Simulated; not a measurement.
# I-4 (COD entry) Al2CdS4, size series (56 atoms): support functions against a reference, part 3 of 3

Wanted: errors and times of a linear-scaling basis for I-4 (COD entry) Al2CdS4, size series (56 atoms). A setting counts as converged where the r.m.s. difference of forces stays under 1 % of the r.m.s. force.

Kohn-Sham DFT, PBE, PAW (set soft_2), plane waves.

The cell: 16 Al, 8 Cd and 32 S. The Brillouin zone is sampled at Γ only, in a cell whose shortest periodic width is 10 Å.

So far. Step 12 (Support functions medium, spacing 0.183 Å): Forces differ from the reference by 0.2 meV/Å r.m.s., 0.017 % of their size, well within a tolerance of 1 %. It took 7.0 times the reference's time (shared host, so rough). The two runs also began from different starting densities, which bears on cycles and time.

## Step 14: Cost against change

Each row is set against the run with plane waves at 750 eV (Kohn-Sham DFT, PBE, PAW (set soft_2), plane waves; r.m.s. force component 1.16 eV/Å). Energies are set beside the reference only for runs with its functional, potentials and electron count. Times are for 4 threads of Intel Xeon Platinum 8488C (Sapphire Rapids), shared host.

```
                                      run  Δ force, r.m.s. (meV/Å)  share of r.m.s. force (%)  Δ energy (meV/atom)  Δ gap (eV)  cycles     time  host memory (GiB)
                                reference                        -                          -                    -           -       7     16 s                2.6
                 support functions medium                    0.208                     0.0179               -0.023      3.0e-4      11     66 s                2.6
                    support functions low                    0.258                     0.0221               -0.023      7.0e-4       9     62 s                2.6
                   support functions high                    0.042                     0.0036              -0.0106           0      15  2.8 min                4.2
support functions medium, spacing 0.411 Å                     68.6                       5.89                 79.3      0.0064      10     40 s                1.5
support functions medium, spacing 0.343 Å                     1.68                      0.144                 1.78      7.0e-4      11     47 s                1.7
support functions medium, spacing 0.297 Å                     1.31                      0.112                0.113           0      11     62 s                2.1
support functions medium, spacing 0.263 Å                    0.269                     0.0231               -0.145      1.0e-4      11     70 s                2.3
support functions medium, spacing 0.206 Å                    0.187                      0.016              -0.0156      2.0e-4      11     87 s                3.0
support functions medium, spacing 0.183 Å                      0.2                     0.0172              -0.0391      3.0e-4      11  1.8 min                4.1
```

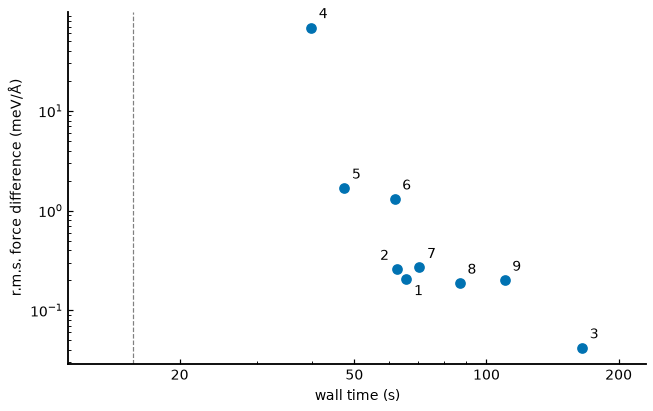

Force difference from the reference against wall time; the dashed line marks the reference's time. Points: 1 support functions medium; 2 support functions low; 3 support functions high; 4 support functions medium, spacing 0.411 Å; 5 support functions medium, spacing 0.343 Å; 6 support functions medium, spacing 0.297 Å; 7 support functions medium, spacing 0.263 Å; 8 support functions medium, spacing 0.206 Å; 9 support functions medium, spacing 0.183 Å.

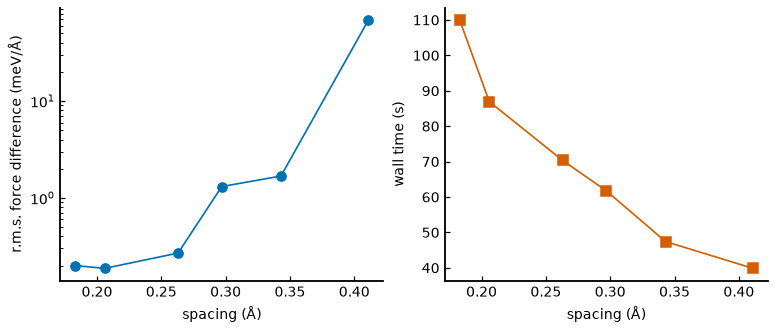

Force difference and time against the spacing.

## Step 15: The first run in detail

The first run, on the default basis, asked for the full analyses, so its electronic structure is set out here.

Length of the force by element:

```
element  coordination  atoms  mean length of the force (eV/Å)  spread  least  most
     Al           all     16                             1.60    1.01  0.244  4.47
     Cd           all      8                            0.992   0.433  0.531  1.88
      S           all     32                             2.11   0.752  0.532  3.59
```

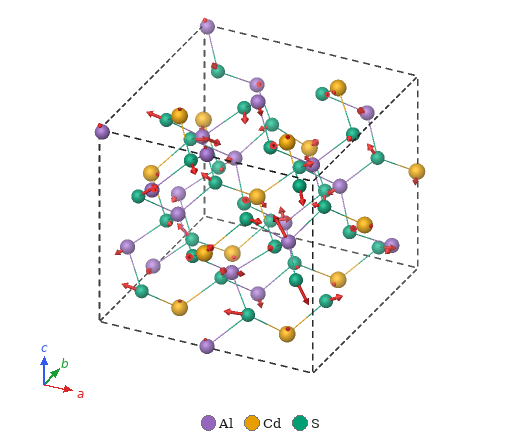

Forces as arrows; the longest in the cell is 4.47 eV/Å. Bonds to atoms that aren't drawn are left out. Some periodic images of atoms are drawn too.

Löwdin charges by element (they lack the spilled electrons, 0.062 e an atom on average):

```
element  coordination  atoms  mean charge (e)  spread   least    most
     Al           all     16            0.572  0.0214   0.544   0.612
     Cd           all      8             1.35  0.0145    1.33    1.37
      S           all     32           -0.515  0.0295  -0.585  -0.461
```

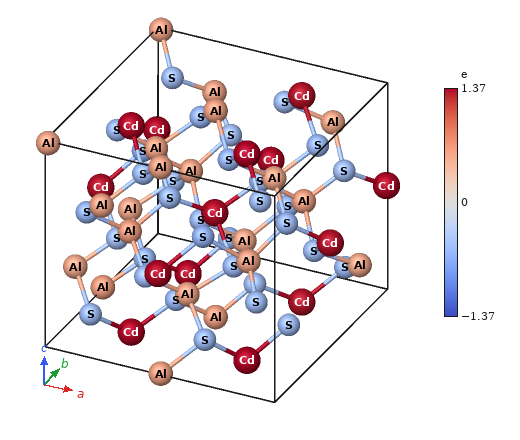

Atoms coloured by Löwdin charge. Bonds to atoms that aren't drawn are left out. Some periodic images of atoms are drawn too.

States in the cell by windows of 1 eV, zero at the Fermi level; the larger projections on atomic orbitals stand beside the total:

```
from (eV)  to (eV)  total   S p  Cd d  Al p  Al s   S s
      -18      -15    0.0   0.0   0.0   0.0   0.0   0.0
      -15      -14    2.0   0.0   0.0   0.1   0.4   1.4
      -14      -13   36.6   0.4   1.1   4.7   2.6  26.7
      -13      -12   23.4   0.2   1.1   3.1   0.4  18.3
      -12      -11    2.0   0.0   0.1   0.2   0.0   1.6
      -11      -10    0.0   0.0   0.0   0.0   0.0   0.0
      -10       -9    4.7   0.4   4.0   0.1   0.1   0.1
       -9       -8   75.3   3.7  68.9   0.8   0.5   1.3
       -8       -7    0.0   0.0   0.0   0.0   0.0   0.0
       -7       -6   17.2  10.0   0.5   1.0   4.6   0.5
       -6       -5   19.0  11.3   0.5   1.3   2.9   1.0
       -5       -4   31.5  22.2   0.7   4.9   0.9   1.2
       -4       -3   42.9  33.5   0.8   5.6   0.8   1.0
       -3       -2   46.3  40.3   1.1   2.8   0.1   0.7
       -2       -1   34.4  31.5   0.8   0.9   0.1   0.4
       -1        0    0.8   0.7   0.0   0.0   0.0   0.0
        0        1    0.0   0.0   0.0   0.0   0.0   0.0
        1        2   10.6   1.5   0.0   3.4   1.9   1.5
        2        3   19.5   4.5   0.0   4.8   5.1   1.5
        3        4   37.1   7.5   0.1  12.2   5.5   2.2
```

The curve was stored every 0.10 eV, coarse against its broadening of 0.08 eV, so these counts are rough.

The stored curve holds about 336 of the 400 electrons; the rest, give or take the few that broadening carries across the Fermi level, lie in deeper levels below its range.

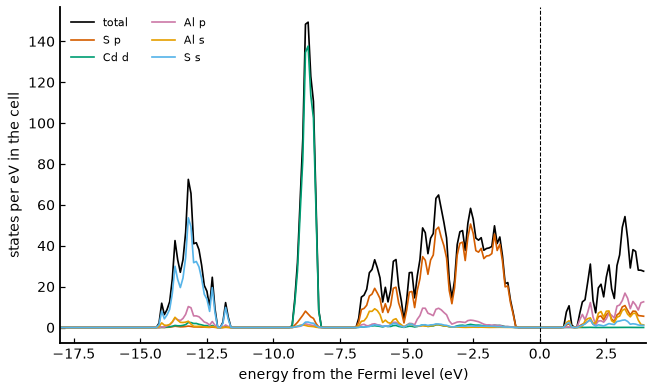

Total and projected density of states, with the broadening of the input.

The levels nearest the highest filled one (over half full), pooled over k-points and spins:

```
level less the highest filled one (eV)  occupation
                                -0.393           2
                                -0.386           2
                                -0.328           2
                                -0.184           2
                                -0.161           2
                                     0           2
                                  2.13           0
                                  2.64           0
                                  2.80           0
                                  2.90           0
                                  2.99           0
                                  2.99           0
```

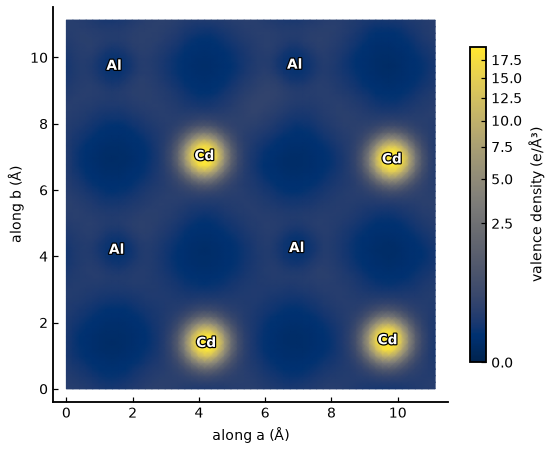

Valence density in the ab plane at fractional z = 0.001, with atoms of Al and Cd within 0.2 Å of it. It is the smooth field of the valence electrons, not physical close to the nuclei. The map starts off the cell's origin, so that atoms lie inside it. The colour scale is stretched toward low values.

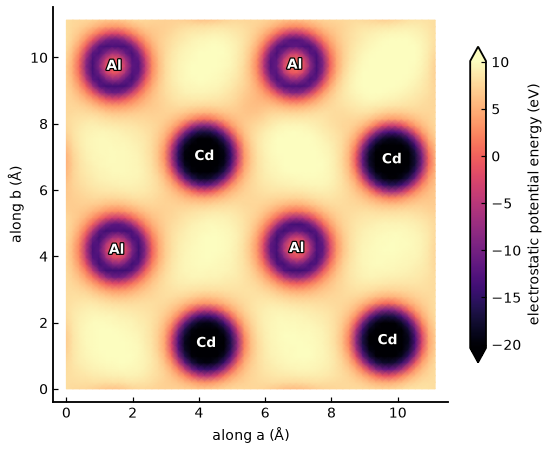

Electrostatic potential energy in the ab plane at fractional z = 0.001, with atoms of Al and Cd within 0.2 Å of it. With pseudopotentials it is smooth inside the atoms' cores, unlike the true potential. The map starts off the cell's origin, so that atoms lie inside it.

Mean Löwdin charges: Al +0.57, Cd +1.35, S -0.51 e (they miss 0.87 % of the electrons, so they add up to more than the cell's charge). The largest share in the top eV of filled states is S p (93 % of the projected weight), and in the lowest eV of empty states Al p (38 % of the projected weight).

## Step 16: Local order

These statistics describe the geometry on which the runs were made.

Density 3.06 g/cm³, 22.82 Å³ an atom.

g(r), total and by pair (bins of 0.2 Å):

```
r (Å)  total   S-S  S-Al  S-Cd  Al-Al  Al-Cd  Cd-Cd
 2.00   0.15  0.00  0.47  0.00   0.00   0.00   0.00
 2.20   1.16  0.00  3.17  0.77   0.00   0.00   0.00
 2.40   3.52  0.00  6.80  7.95   0.00   0.00   0.00
 2.60   0.65  0.00  0.92  2.16   0.00   0.00   0.00
 2.80   0.04  0.00  0.13  0.00   0.00   0.00   0.00
 3.00   0.00  0.00  0.00  0.00   0.00   0.00   0.00
 3.20   0.00  0.00  0.00  0.00   0.00   0.00   0.00
 3.40   0.05  0.16  0.00  0.00   0.00   0.00   0.00
 3.60   1.35  3.01  0.00  0.00   2.41   2.10   0.00
 3.80   2.86  5.14  0.00  0.00   5.21   9.26   0.00
 4.00   1.96  4.19  0.18  0.24   1.00   5.03   0.00
 4.20   0.88  0.46  1.06  1.90   0.23   0.69   0.00
 4.40   1.64  0.00  3.67  2.65   0.00   0.00   0.00
 4.60   1.79  0.00  3.44  4.04   0.00   0.00   0.00
 4.80   0.46  0.00  1.05  0.71   0.00   0.00   0.00
 5.00   0.22  0.32  0.04  0.00   0.00   1.26   0.00
 5.20   0.27  0.67  0.00  0.00   0.00   0.57   0.00
 5.40   0.44  0.72  0.00  0.00   1.35   0.56   2.65
 5.60   0.97  1.37  0.47  0.43   2.27   0.00   5.56
 5.80   1.16  0.18  1.94  2.59   0.47   0.00   0.00
 6.00   1.18  0.00  2.47  2.27   0.00   0.00   0.00
 6.20   0.30  0.18  0.52  0.21   0.41   0.00   0.41
 6.40   0.99  1.59  0.07  0.00   3.74   0.00   6.93
 6.60   1.96  3.48  0.61  0.40   3.72   1.90   4.76
 6.80   1.83  2.76  0.77  0.86   3.21   3.46   0.00
 7.00   0.81  0.62  1.23  0.90   0.49   0.24   0.00
 7.20   0.99  0.04  1.88  2.22   0.08   0.00   0.00
 7.40   0.59  0.54  0.60  0.70   0.00   1.22   0.00
```

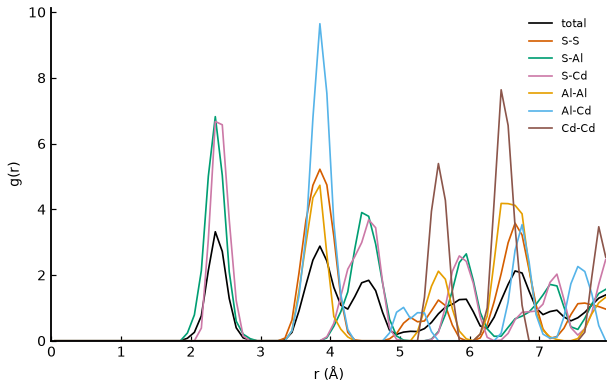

Pair distribution functions, lightly smoothed.

Bonds by pair of elements; cutoffs follow the first minimum of g(r), held within bounds set by covalent radii, and pairs that aren't listed don't count as bonded:

```
pair A-B  cutoff (Å)  bonds  mean length (Å)  spread (Å)  shortest (Å)  B about A  A about B
    S-Al        3.01     64             2.36       0.119          2.04          2          4
    S-Cd        2.98     32             2.42       0.078          2.29          1          4
```

How many atoms have how many bonded neighbours:

```
element  mean   3   4
     Al     4   0  16
     Cd     4   0   8
      S     3  32   0
```

Rings of the network by King's shortest-path rule, up to 12 atoms, one path for each pair of neighbours; H, halogens, alkali and alkaline-earth atoms are left out, and the last column divides by all other atoms, bonded or not:

```
ring size (atoms)  rings  per network atom
                6     32             0.571
                8     16             0.286
```

First main peaks of g(r), for some of the pairs, lie near 3.82 Å (S-S), 2.36 Å (S-Al), 2.41 Å (S-Cd), 3.81 Å (Al-Al) and 3.86 Å (Al-Cd). With the cutoffs above, all Al atoms have 4, all Cd atoms have 4 and all S atoms have 3 bonded neighbours. Rings of 6 atoms are the most common (67 % of those counted); sizes run from 6 to 8.

The surroundings of Al32, which bears the longest force, nearest first, numbered as they follow in the input and with coordinates relative to it.

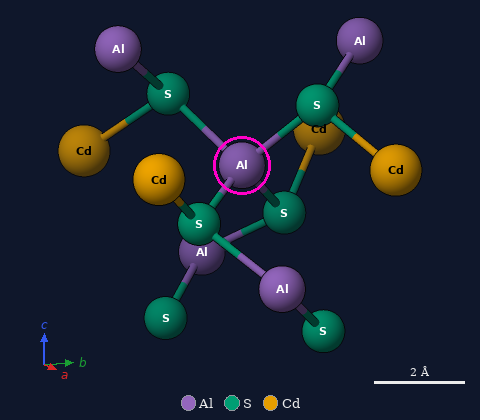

The atoms of the table, within 4.1 Å (arrows a, b, c point along x, y, z); some may hide others; the central atom is ringed.

```
atom      x      y      z  distance (Å)  bonds  Löwdin charge (e)     Fx     Fy  Fz (eV/Å)
Al32   0.00   0.00   0.00          0.00      4               0.58  -3.25   2.07       2.27
 S41   1.05  -1.35  -1.11          2.04      3              -0.50   2.13  -0.62      -2.82
 S39   1.17   1.40   1.47          2.34      3              -0.52  -1.00  -0.78       0.47
 S42  -1.44   1.47  -1.36          2.47      3              -0.53  -0.15  -1.25       0.35
 S40  -1.60  -1.22   1.45          2.48      3              -0.58   2.26  -0.36       0.24
 Al1   2.70   0.06  -2.41          3.62      4               0.54  -0.98  -0.80      -0.73
Cd20   2.60   2.78   0.14          3.81      4               1.33   0.32   0.50      -0.29
Al29  -2.97   0.03  -2.41          3.83      4               0.56   0.95   1.00      -0.46
 Cd6   2.60  -2.81   0.20          3.83      4               1.36  -0.07  -0.23      -1.30
Al44  -0.14   2.82   2.67          3.89      4               0.55  -0.76   0.15       0.54
Al30   0.06  -2.95   2.79          4.06      4               0.55  -1.73   1.07      -0.58
Cd34  -3.04  -2.73   0.01          4.09      4               1.35   1.17  -0.27       1.45
 S35  -1.46  -1.32  -3.62          4.12      3              -0.51  -2.69  -1.53       0.67
Cd48  -3.02   2.81   0.23          4.13      4               1.34   0.99  -0.16      -0.79
 S36   1.20   1.53  -3.66          4.15      3              -0.49   2.11   0.22       1.13
```

The column of bonds counts only the pairs S-Al within 3.01 Å, S-Cd within 2.98 Å; other neighbours, such as metal atoms beside each other in a compound, aren't counted, and periodic images can show an atom twice.

## Step 17: What came out

```yaml
free_energy_per_atom: -1849.0470 eV/atom
density: 3.063 g/cm³
pressure: 0.8869 GPa
r_m_s_force_component: 1.165 eV/Å
spacing_of_highest_filled_and_lowest_empty_level: 2.131 eV
wall_time_of_the_11_dft_runs: 12 min
```

In words: Against plane waves at 750 eV, the forces differ by 0.21 meV/Å (0.018 %) with support functions medium, and by 0.042 meV/Å in the closest run (support functions high). At 56 atoms the fastest of the runs at a preset level, support functions low, takes 4.0 times the time of plane waves, in 9 SCF cycles against 7. Differences between support functions and plane waves include what basis error the plane-wave run still has. As the typed spacing goes from 0.183 to 0.411 Å, the force difference goes from 0.2 to 69 meV/Å (not steadily; the least is 0.19 at 0.206 Å), and the time from 1.8 min to 40 s.

Between filled and empty levels lie 2.13 eV at Γ alone; the mesh holds the band edges only if they fold onto it, so the gap at this level can be narrower or closed, while semilocal functionals tend to narrow gaps against experiment. With the cutoffs above, all Al atoms have 4, all Cd atoms have 4 and all S atoms have 3 bonded neighbours.

**Limits.** The geometry starts from published positions, was displaced at random and isn't relaxed at this level: its force components are 1.2 eV/Å r.m.s.

[Logs are printed without paths, hosts, clocks, repeated set-up lines and the standing remarks that a program may print on its own settings, such as how far it seeks lower states.]

[Hosts, paths, dates, database ids (printed as entryN), source tags and the programs' standing remarks are cut or masked in the printed files.]
